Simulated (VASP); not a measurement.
# TlBi2: the relaxed cell at several levels

Aim: relax TlBi2 with several functionals and dispersion schemes, and compare the cells. The levels: LDA, PBEsol, r2SCAN, r2SCAN + rVV10, PBEsol + D3(BJ), SCAN and optB86b-vdW. LASPH is on for some levels and off for others; the table marks which. The start is a computed cell from the Materials Project.

Method: LDA; plane waves and PAW (Tl_d, Bi_d), in the first sound run; inputs show where later runs differ, in VASP 6.6.1.

### 1. Starting point

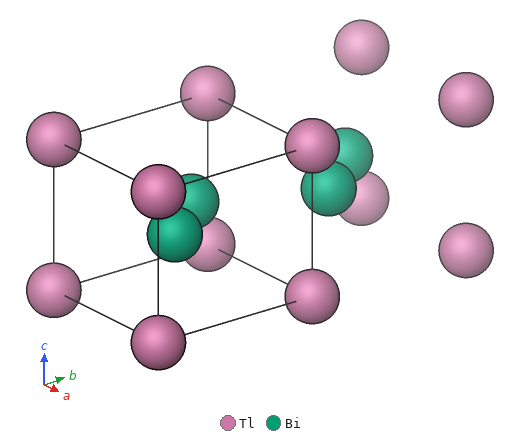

The starting structure, seen slightly off an axis (thallium pink, bismuth teal). 1×2×1 cells are drawn. Some periodic images of atoms are drawn too.

Structure file:

```cif
data_structure
_symmetry_space_group_name_H-M 'P 1'
_symmetry_Int_Tables_number 1
_cell_length_a 5.7087
_cell_length_b 5.7087
_cell_length_c 3.3938
_cell_angle_alpha 90.000
_cell_angle_beta 90.000
_cell_angle_gamma 120.000
_cell_volume 95.78
loop_
_atom_site_label
_atom_site_type_symbol
_atom_site_fract_x
_atom_site_fract_y
_atom_site_fract_z
_atom_site_occupancy
Tl1 Tl 0.00000 0.00000 0.00000 1
Bi2 Bi 0.66667 0.33333 0.50000 1
Bi3 Bi 0.33333 0.66667 0.50000 1
```

### 2. Relaxation with LDA

Properties are meant for the cell that this level of theory prefers, so cell and atoms are relaxed first (ISIF = 3) until forces and stress are small; EDIFFG sets the threshold. LDA, the lowest rung, knows the local density alone.

The input, INCAR:

```
SYSTEM = TlBi2
PREC = Accurate
ENCUT = 520
EDIFF = 1E-06
NELM = 100
ISMEAR = -1
SIGMA = 0.05
LREAL = .FALSE.
ALGO = Normal
GGA = CA
NBANDS = 27
LORBIT = 11
LWAVE = .FALSE.
LCHARG = .FALSE.
KPAR = 4
IBRION = 2
NSW = 60
ISIF = 3
EDIFFG = -0.01
```

The input, POSCAR:

```
TlBi2
1.0
    5.7086645028      0.0000000000      0.0000000000
   -2.8543322514      4.9438484811      0.0000000000
    0.0000000000      0.0000000000      3.3937555800
Tl Bi
1 2
Direct
    0.0000000000      0.0000000000      0.0000000000
    0.6666666700      0.3333333300      0.5000000000
    0.3333333300      0.6666666700      0.5000000000
```

The input, KPOINTS:

```
Automatic mesh
0
Gamma
5 5 7
0 0 0
```

PAW data sets: Tl_d and Bi_d (PBE family, release 64).

The run is started by

```
mpirun -np 4 vasp_std
```

Output:

```text
[banner, memory and clock lines left out]
running    4 mpi-ranks, on    1 nodes
 distrk:  each k-point on    1 cores,    4 groups
 distr:  one band on    1 cores,    1 groups

 POSCAR found type information on POSCAR TlBi
 POSCAR found :  2 types and       3 ions
|                                                                             |
|               ----> ADVICE to this user running VASP <----                  |
|                                                                             |
|     You enforced a specific xc type in the INCAR file but a different       |
|     [... a line on the potential file left out ...]
|     I HOPE YOU KNOW WHAT YOU ARE DOING!                                     |
|                                                                             |

 LDA part: xc-table for (Slater(with rela. corr.)+CA(PZ))
 , standard interpolation
 POSCAR, INCAR and KPOINTS ok, starting setup
 FFT: planning ... GRIDC
 FFT: planning ... GRID_SOFT
 FFT: planning ... GRID
 WAVECAR not read
 entering main loop
       N       E                     dE             d eps       ncg     rms          rms(c)
DAV:   1     0.418292083659E+03    0.41829E+03   -0.22433E+04  1080   0.178E+03
DAV:   2     0.235909104537E+02   -0.39470E+03   -0.38800E+03  1091   0.476E+02
DAV:   3    -0.109638173026E+02   -0.34555E+02   -0.34019E+02  1251   0.155E+02
DAV:   4    -0.122336252058E+02   -0.12698E+01   -0.12450E+01  1216   0.297E+01
DAV:   5    -0.122929654423E+02   -0.59340E-01   -0.59333E-01  1428   0.616E+00    0.201E+00
DAV:   6    -0.122122026603E+02    0.80763E-01   -0.17976E-01  1215   0.412E+00    0.127E+00
DAV:   7    -0.121986162866E+02    0.13586E-01   -0.60247E-02  1258   0.239E+00    0.622E-01
DAV:   8    -0.121979446499E+02    0.67164E-03   -0.33196E-03  1247   0.430E-01    0.531E-02
DAV:   9    -0.121979280619E+02    0.16588E-04   -0.33680E-04  1299   0.123E-01    0.266E-02
DAV:  10    -0.121979243207E+02    0.37413E-05   -0.40825E-05  1211   0.697E-02    0.782E-03
DAV:  11    -0.121979242033E+02    0.11733E-06   -0.35656E-06   906   0.148E-02
   1 F= -.12197924E+02 E0= -.12190060E+02  d E =-.121979E+02
 curvature:   0.00 expect dE= 0.000E+00 dE for cont linesearch  0.000E+00
 trial: gam= 0.00000 g(F)=  0.200E-42 g(S)=  0.195E+00 ort = 0.000E+00 (trialstep = 0.100E+01)
 search vector abs. value=  0.195E+00
 bond charge predicted
       N       E                     dE             d eps       ncg     rms          rms(c)
DAV:   1    -0.171431251113E+02   -0.49452E+01   -0.11678E+02  1165   0.118E+02    0.118E+01
DAV:   2    -0.128834538883E+02    0.42597E+01   -0.10649E+01  1169   0.374E+01    0.433E+00
DAV:   3    -0.122687014253E+02    0.61475E+00   -0.25370E+00  1309   0.184E+01    0.142E+00
DAV:   4    -0.122693767785E+02   -0.67535E-03   -0.11951E-01  1193   0.216E+00    0.666E-01
DAV:   5    -0.122726732219E+02   -0.32964E-02   -0.13624E-02  1383   0.854E-01    0.253E-01
DAV:   6    -0.122736776260E+02   -0.10044E-02   -0.18258E-03  1226   0.268E-01    0.234E-02
DAV:   7    -0.122736748469E+02    0.27792E-05   -0.95305E-05  1251   0.959E-02    0.115E-02
DAV:   8    -0.122736715847E+02    0.32621E-05   -0.20018E-05  1267   0.438E-02    0.290E-03
DAV:   9    -0.122736713998E+02    0.18491E-06   -0.15136E-06   755   0.123E-02
   2 F= -.12273671E+02 E0= -.12266650E+02  d E =-.757472E-01
[...]
3 F= -.12279942E+02 E0= -.12272836E+02  d E =-.820183E-01
[...]
4 F= -.12282492E+02 E0= -.12275591E+02  d E =-.254958E-02
[...]
5 F= -.12282496E+02 E0= -.12275585E+02  d E =-.255341E-02
[...]
6 F= -.12282496E+02 E0= -.12275589E+02  d E =-.255360E-02
 curvature:  -0.38 expect dE=-0.239E-04 dE for cont linesearch -0.507E-07
 ZBRENT: accuracy reached
 trial: gam=-0.00162 g(F)=  0.577E-44 g(S)=  0.629E-04 ort =-0.274E-04 (trialstep = 0.953E+00)
 search vector abs. value=  0.630E-04
 bond charge predicted
       N       E                     dE             d eps       ncg     rms          rms(c)
DAV:   1    -0.122839023193E+02   -0.14064E-02   -0.36171E-02  1167   0.232E+00    0.197E-01
DAV:   2    -0.122827157950E+02    0.11865E-02   -0.24650E-03  1156   0.593E-01    0.758E-02
DAV:   3    -0.122825144657E+02    0.20133E-03   -0.85466E-04  1210   0.339E-01    0.300E-02
DAV:   4    -0.122825156269E+02   -0.11612E-05   -0.52157E-05  1140   0.451E-02    0.460E-03
DAV:   5    -0.122825153746E+02    0.25232E-06   -0.11465E-05  1203   0.329E-02    0.547E-03
DAV:   6    -0.122825152949E+02    0.79669E-07   -0.76683E-07   576   0.967E-03
   7 F= -.12282515E+02 E0= -.12275601E+02  d E =-.192019E-04
 trial-energy change:   -0.000019  1 .order   -0.000015   -0.000060    0.000030
 step:   0.6886(harm=  0.6326)  dis= 0.00000  next Energy=   -12.282519 (dE=-0.233E-04)
 reached required accuracy - stopping structural energy minimisation
```

Elapsed: 48 s, on 4 MPI ranks of AMD EPYC 7R43, shared host; peak memory 0.76 GiB.

Lines that name or quote the potential files are left out of all logs, and their timing lines are given in words.

OUTCAR, selected parts (step 2):

```text
ion  position               nearest neighbor table
   1  0.000  0.000  0.000-   2 3.71   3 3.71   2 3.71   3 3.71   3 3.71   3 3.71   2 3.71   2 3.71
                             2 3.71   2 3.71   3 3.71   3 3.71
   2  0.667  0.333  0.500-   3 3.30   3 3.30   3 3.30   1 3.71   1 3.71   1 3.71   1 3.71   1 3.71
                             1 3.71
   3  0.333  0.667  0.500-   2 3.30   2 3.30   2 3.30   1 3.71   1 3.71   1 3.71   1 3.71   1 3.71
                             1 3.71

  LATTYP: Found a hexagonal cell.
 ALAT       =     5.7086645028
 C/A-ratio  =     0.5944920355

 Subroutine GETGRP returns: Found 24 space group operations
 (whereof 24 operations were pure point group operations)

The static configuration has the point symmetry D_6h.

 Found     20 irreducible k-points:

   k-points           NKPTS =     20   k-points in BZ     NKDIM =     20   number of bands    NBANDS=     27

   dimension x,y,z NGX =    42 NGY =   42 NGZ =   28
   dimension x,y,z NGXF=    84 NGYF=   84 NGZF=   56

   ENCUT  =  520.0 eV  38.22 Ry    6.18 a.u.  10.61 10.61  6.31*2*pi/ulx,y,z

   NELECT =      43.0000    total number of electrons

 k-points in reciprocal lattice and weights: Automatic mesh
   0.00000000  0.00000000  0.00000000       0.006
   0.20000000  0.00000000  0.00000000       0.034
   0.40000000  0.00000000  0.00000000       0.034
   0.20000000  0.20000000  0.00000000       0.034
   0.40000000  0.20000000  0.00000000       0.034
   0.00000000  0.00000000  0.14285714       0.011
   0.20000000  0.00000000  0.14285714       0.069
   0.40000000  0.00000000  0.14285714       0.069
   0.20000000  0.20000000  0.14285714       0.069
[...]
0.20000000  0.20000000  0.42857143       0.069
   0.40000000  0.20000000  0.42857143       0.069

 average (electrostatic) potential at core
       1 -81.9155       2-103.3127       3-103.3127

 E-fermi :   7.2531

 k-point     1 :       0.0000    0.0000    0.0000
  band No.  band energies     occupation
    ...
     18       1.2460      2.00000
     19       4.0493      2.00000
     20       4.0493      2.00000
     21       5.2917      2.00000
     22       5.2917      2.00000
     23      10.2238      0.00000
     24      13.5907      0.00000
     25      14.1735      0.00000
     26      14.1735      0.00000
     27      14.7366      0.00000

 k-point     2 :       0.2000    0.0000    0.0000
  band No.  band energies     occupation
    ...
     18       0.7167      2.00000
     19       3.3213      2.00000
     20       4.2039      2.00000
     21       6.5018      2.00000
     22       7.0727      1.94720
     23      10.4843      0.00000
     24      11.9127      0.00000
     25      13.1958      0.00000
     26      13.2683      0.00000
     27      14.8943      0.00000

 k-point     3 :       0.4000    0.0000    0.0000
  band No.  band energies     occupation
    ...
     16      -3.7572      2.00000
     17      -3.4083      2.00000
     18       0.0372      2.00000
     19       2.7300      2.00000
     20       5.8601      2.00000
     21       8.3874      0.00000
     22       8.4888      0.00000
     23      10.2250      0.00000
     24      11.1029      0.00000
     25      11.1469      0.00000
    ...

  Total       -0.0184727     -0.0184727     -0.0187881      0.0000000      0.0000000     -0.0000000
  in kB       -0.3318742     -0.3318742     -0.3375414      0.0000000      0.0000000     -0.0000000
  external PRESSURE =      -0.3337633 kB  Pullay stress =       0.0000000 kB

  energy-cutoff  :      520.00
  volume of cell :       89.18
      direct lattice vectors                 reciprocal lattice vectors
     5.623911850 -0.000000000 -0.000000000     0.177812175  0.102659907 -0.000000000
    -2.811955925  4.870450531  0.000000000     0.000000000  0.205319815 -0.000000000
     0.000000000  0.000000000  3.255814539     0.000000000  0.000000000  0.307142802

 POSITION                                       TOTAL-FORCE (eV/Angst)
 -----------------------------------------------------------------------------------
      0.00000      0.00000      0.00000        -0.000000      0.000000      0.000000
      2.81196      1.62348      1.62791        -0.000000     -0.000000      0.000000
     -0.00000      3.24697      1.62791         0.000000      0.000000     -0.000000
 -----------------------------------------------------------------------------------
    total drift:                                0.000000     -0.000000     -0.000000

  FREE ENERGIE OF THE ION-ELECTRON SYSTEM (eV)
  ---------------------------------------------------
  free  energy   TOTEN  =       -12.2825152949 eV

  energy  without entropy=      -12.2686865879  energy(sigma->0) =      -12.27560094

 reached required accuracy - stopping structural energy minimisation

 total charge
# of ion       s       p       d       tot
------------------------------------------
    1        1.216   0.353   9.645  11.214
    2        1.545   1.330   9.923  12.798
    3        1.545   1.330   9.923  12.798
--------------------------------------------------
tot          4.305   3.013  29.491  36.810

[... 3 further parts left out ...]
```

CONTCAR:

```
TlBi2
   1.00000000000000
     5.6239118497566496   -0.0000000000000000   -0.0000000000000000
    -2.8119559248783248    4.8704505305266572    0.0000000000000000
     0.0000000000000000    0.0000000000000000    3.2558145387960873
  Tl              Bi
     1     2
Direct
     0.0000000000000000    0.0000000000000000    0.0000000000000000
     0.6666666699999979    0.3333333300000021    0.5000000000000000
     0.3333333300000021    0.6666666699999979    0.5000000000000000
```

This run has no spin polarisation. Its electron count is odd, so without a moment it is a metal by construction. The k-mesh is coarse for a metal. The PAW data sets were made with PBE, though LDA sets exist; this is a small mismatch. The run keeps the 24 symmetry operations of its start, so it cannot find a distortion of lower symmetry.

Relaxation path:

```csv
step,energy less that of the first step (eV),largest force (eV/Å),pressure (GPa),volume (Å³)
1,0.0000,0.0000,-3.22,95.78
2,-0.0757,0.0000,1.32,87.14
3,-0.0820,0.0000,0.17,88.87
4,-0.0846,0.0000,0.07,89.04
5,-0.0846,0.0000,0.06,89.03
6,-0.0846,0.0000,0.06,89.03
7,-0.0846,0.0000,-0.03,89.18
```

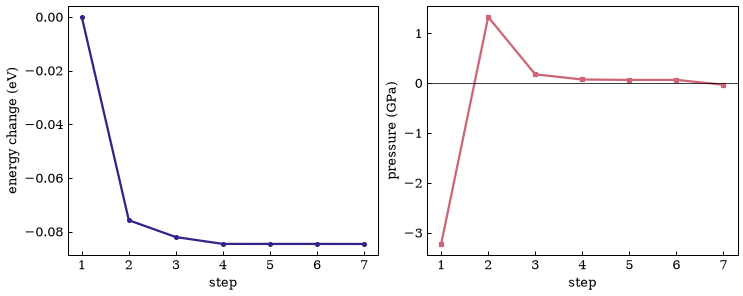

Energy and pressure along the relaxation.

```csv
"conventional cell, symmetrised",before,after,change
a (Å),5.709,5.624,-1.5 %
b (Å),5.709,5.624,-1.5 %
c (Å),3.394,3.256,-4.1 %
volume (Å³/atom),31.93,29.73,-6.9 %
```

The relaxed structure:

```xyz
3
Lattice="5.6239 0.0000 0.0000 -2.8120 4.8705 0.0000 0.0000 0.0000 3.2558" Properties=species:S:1:pos:R:3 pbc="T T T"
Tl    0.0000    0.0000    0.0000
Bi    2.8120    1.6235    1.6279
Bi    0.0000    3.2470    1.6279
```

This step gave:

```
electrons                       : 43
bands                           : 27
irreducible k-points            : 20
symmetry operations             : 24
free energy (TOTEN)             : -12.28 eV
energy at zero smearing         : -12.28 eV
Fermi energy                    : 7.253 eV
pressure                        : -0.03338 GPa
metallic                        : yes
SCF cycles over all ionic steps : 49
```

It ends with forces that vanish by symmetry and a pressure of -0.03 GPa. The conventional cell has a = 5.624 and c = 3.256 Å.

(Part 1 of 3 ends here.)

[Lines on the potential files, build, host, timing and source positions are cut from VASP's logs without a mark.]

[Logs are printed without paths, hosts, clocks, repeated set-up lines and the standing remarks that a program may print on its own settings, such as how far it seeks lower states.]

[Hosts, paths, dates, database ids (printed as entryN), source tags and the programs' standing remarks are cut or masked in the printed files.]

[A measured line is paired with the nearest computed mode of its activity, which favours agreement.]

[In band tables of VASP the shares of atoms and orbitals are scaled to a sum of 1 inside the atoms' spheres.]
